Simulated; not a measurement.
# TiSi₁₄Mo₈ (cell with a defect): what the fields show

Input file:

```
crystal:
  lattice:
    - [-6.4336947495, 0.0, 0.0]
    - [0.0, -6.4336947495, 0.0]
    - [0.0, 0.0, 7.873019934]
  atoms:
    - { symbol: Ti, position: [0.75, 0.75, 1.1649008633] }
    - { symbol: Si, position: [0.5, 0.5, 0.3350991367] }
    - { symbol: Si, position: [0.25, 0.75, 0.8350991367] }
    - { symbol: Si, position: [0.0, 0.5, 0.3350991367] }
    - { symbol: Si, position: [0.75, 0.25, 0.8350991367] }
    - { symbol: Si, position: [0.5, 0.0, 0.3350991367] }
    - { symbol: Si, position: [0.25, 0.25, 0.8350991367] }
    - { symbol: Si, position: [1.0, 1.0, 0.3350991367] }
    - { symbol: Si, position: [0.5, 0.5, 0.6649008633] }
    - { symbol: Si, position: [0.25, 0.75, 0.1649008633] }
    - { symbol: Si, position: [0.0, 0.5, 0.6649008633] }
    - { symbol: Si, position: [0.75, 0.25, 0.1649008633] }
    - { symbol: Si, position: [0.5, 0.0, 0.6649008633] }
    - { symbol: Si, position: [0.25, 0.25, 0.1649008633] }
    - { symbol: Si, position: [1.0, 1.0, 0.6649008633] }
    - { symbol: Mo, position: [0.5, 0.5, 0.0] }
    - { symbol: Mo, position: [0.25, 0.25, 0.5] }
    - { symbol: Mo, position: [0.0, 0.5, 0.0] }
    - { symbol: Mo, position: [0.75, 0.25, 0.5] }
    - { symbol: Mo, position: [0.5, 0.0, 0.0] }
    - { symbol: Mo, position: [0.25, 0.75, 0.5] }
    - { symbol: Mo, position: [0.0, 1.0, 0.0] }
    - { symbol: Mo, position: [0.75, 0.75, 0.5] }
basis:
  ecutwfc: 420
  xc_grid: 2
kpoints:
  mp_grid: { grid: [4, 4, 3], shift: [0.5, 0.5, 0.0] }
hamiltonian:
  xc: pbe
scf:
  occupations: { method: gaussian, width: 0.1 }
output:
  forces: true
  stress: false
  eigenvalues: true
  write_density: true
  write_potential: true
  elf: true
  volumetric_format: npy
relax:
  adjacent_minimum: "off"
  f_tol: 0.02
  max_steps: 60
```

Run with:

```sh
dft run input.yaml --threads 4 --pin off --max-ram 10240MiB --backend cpu --events-out ev --progress --plain --runs-dir out
```

The fields are those of the run's last geometry, not of the input's.

Computed without spin polarisation.

Level of theory: DFT PBE, scalar-relativistic, plane waves, PAW.

In a PAW calculation such maps are meaningful between the atoms, not at the nuclei.

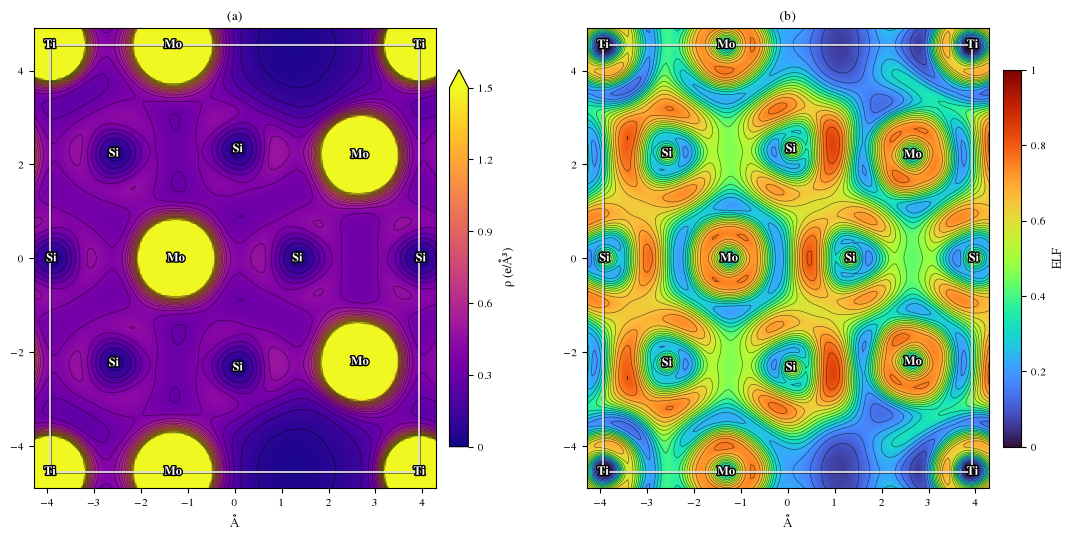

Figure 1. (a) valence electron density; (b) electron localisation function on the (11̄0) plane of the calculation cell.

### Describe what can be read from this map.

Atoms in the plane: Ti, Si and Mo.
Si–Mo (2.57 Å): ρ at the midpoint is about 0.44 e/Å³; the ELF peaks at about 0.70 in the valence shell of Si, 0.9 Å from its nucleus, and is about 0.45 at the midpoint.
Ti–Mo (2.62 Å): the density is about 0.42 e/Å³ at the midpoint; the ELF is about 0.40 at the midpoint.
Ti–Si (2.69 Å): ρ at the midpoint is about 0.27 e/Å³; the ELF peaks at about 0.70 in the valence shell of Si, 0.9 Å from its nucleus, and is about 0.40 at the midpoint.
Si–Mo (2.59 Å): ρ is about 0.41 e/Å³ halfway; the ELF peaks at about 0.75 in the valence shell of Si, 0.9 Å from its nucleus, and is about 0.40 at the midpoint.
Si–Mo (2.63 Å): ρ at the midpoint is about 0.38 e/Å³; the ELF peaks at about 0.70 in the valence shell of Si, 0.9 Å from its nucleus, and is about 0.40 at the midpoint.
Between the atoms the lowest density in this plane is 0.04 e/Å³.
The features right at Ti and Mo lie inside the PAW spheres, where the map follows smoothed inner orbitals and isn't to be read closely.

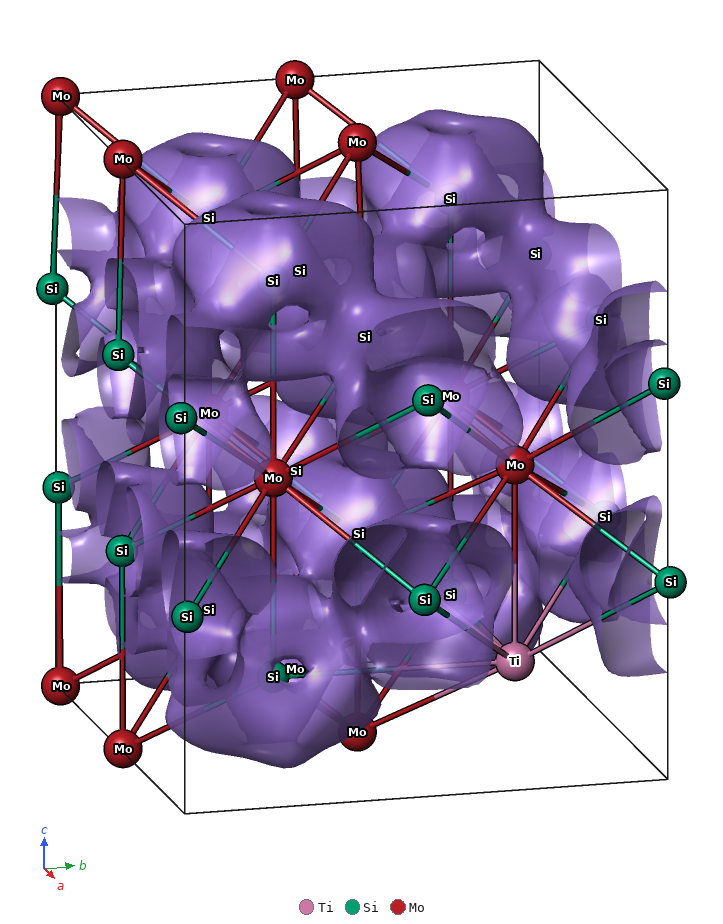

Figure 2. Isosurface of the electron localisation function at 0.55 (purple), seen at an oblique angle. Core shells and regions of very low density are left out. Sticks mark near contacts.

### Describe the localisation domains.

The ELF exceeds this value in sheets that run through the cell in two directions, counted in one cell of 23 atoms. Regions shared between cells count once.

### Does the calculation make it a metal, or give it a gap?

It is metallic or semimetallic at this level of theory: no gap opens.

Run time: the PBE relaxation behind this (23 atoms in its input) took 87 s (wall time) on 4 threads of Intel Xeon at 2.5 GHz (Skylake/Cascade Lake), with a peak memory of 1.1 GiB. The host was shared, and the program was a development build.
